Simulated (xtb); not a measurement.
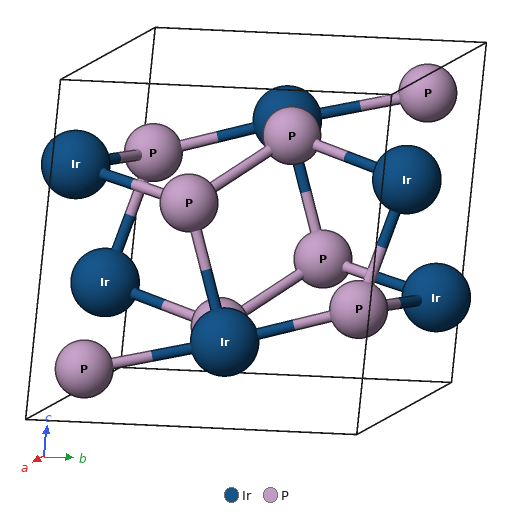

System: P₂Ir, space group P2_1/c (No. 14). The picture shows the conventional cell.

Starting cell:
```xyz
12
Lattice="5.7723 0.0000 0.0000 0.0000 5.8067 0.0000 -2.1285 0.0000 5.4731" Properties=species:S:1:pos:R:3 pbc="T T T"
Ir    0.9487    0.0068    1.5959
Ir    3.7594    2.9102    1.1407
Ir    2.6952    5.7999    3.8773
Ir   -0.1156    2.8966    4.3324
P     0.4643    0.7130    3.7685
P     2.1153    3.6164    4.4412
P     3.1796    5.0937    1.7046
P     1.5285    2.1903    1.0319
P     0.1239    3.5892    2.0266
P     4.5842    0.6859    0.7099
P     3.5199    2.2175    3.4465
P    -0.9403    5.1209    4.7632
```

How it was computed, with xtb 6.7.1: interatomic potential or force field; energies at scaled volumes of the given cell, shape and fractions fixed, counted from the fit's minimum, third-order Birch-Murnaghan fit.

- method: GFN-FF
- potentials: GFN FF

Predict the energy against volume. The volume takes the values 14.37, 14.68, 14.98, 15.29, 15.59, 15.90, 16.20 Å³/atom.

A third-order Birch–Murnaghan fit gives V0 = 14.82 Å³/atom, B0 = 138 GPa and B′ = 3.1. The energy is 6.08 meV/atom at volume 14.37 Å³/atom and 49.48 meV/atom at 16.20 Å³/atom; the lowest computed point is at volume 14.68 Å³/atom (0.61 meV/atom), in a single well.

| volume (Å³/atom) | energy (meV/atom) |
| --- | --- |
| 14.37 | 6.08 |
| 14.68 | 0.61 |
| 14.98 | 0.75 |
| 15.29 | 6.15 |
| 15.59 | 16.31 |
| 15.90 | 30.88 |
| 16.20 | 49.48 |

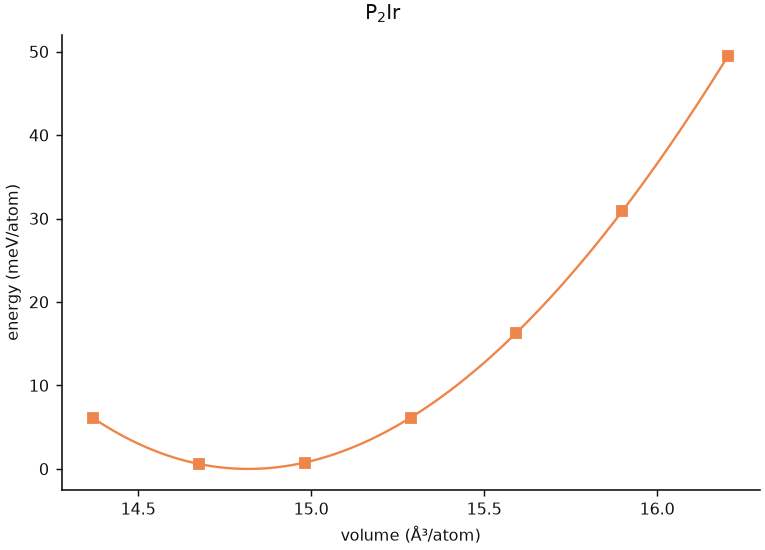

Caveats: periodic GFN-FF energy per atom depends on the supercell; shape and atomic fractions are frozen while scaling, which makes layered, chain and framework solids too stiff.

The xtb run behind this needed 0.69 s of wall time on one thread of Intel Xeon Platinum 8488C (Sapphire Rapids). Command: `xtb POSCAR --gfnff --grad`. The host was shared, so the time is rough.
